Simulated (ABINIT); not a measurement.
# BAs: electron bands

BAs (space group F4̄3m, No. 216); a = 4.777 Å. These bands were taken from a PBE calculation by ABINIT (a plane-wave cutoff of 1197 eV). Dots are the computed points. Zero is the top of the valence band.

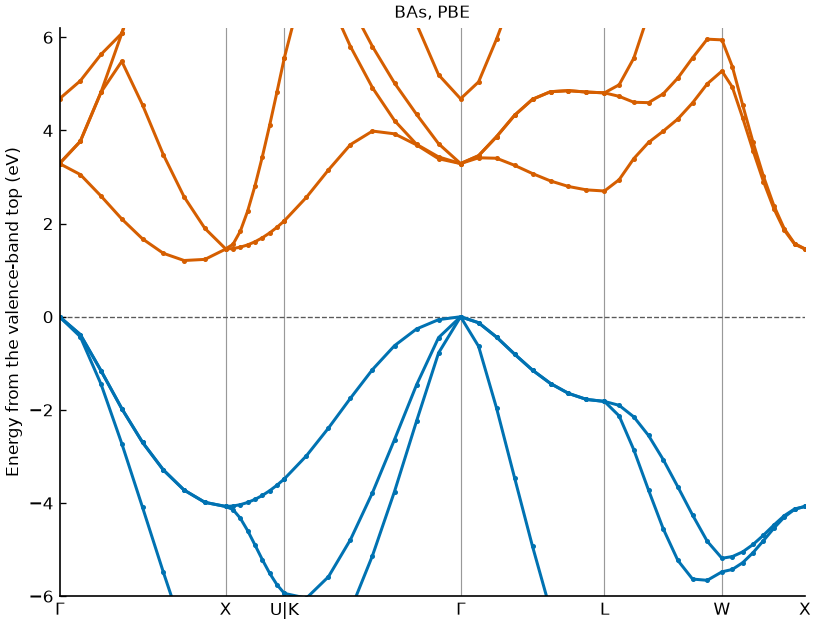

Along this path the valence-band top lies at Γ and the conduction-band bottom between X and Γ (about 25 % of the way from X). That makes an indirect gap of 1.21 eV. Vertical transitions start at 3.29 eV, at Γ. PBE as a rule gives too small a gap, so the measured one is probably larger. Spin–orbit coupling isn't included.

```
point  highest filled (eV)  lowest empty (eV)  difference (eV)
    Γ                 0.00               3.29             3.29
    X                −4.07               1.45             5.53
    U                −3.48               2.06             5.54
    K                −3.48               2.06             5.54
    L                −1.82               2.70             4.52
    W                −5.19               5.28            10.46
```

Wall times in the study that this comes from, which may hold more runs than are used here (ABINIT, PBE, BAs, 2 atoms, cutoff 44 Ha), all on 4 MPI ranks of Arm Neoverse V1, shared host:

| run | k-mesh | wall time |
| --- | --- | --- |
| SCF | 8×8×8 | 16 s |
| bands | – | 13 s |

Each time is that of one step. Some steps read the files of earlier runs, which need not all be listed here.
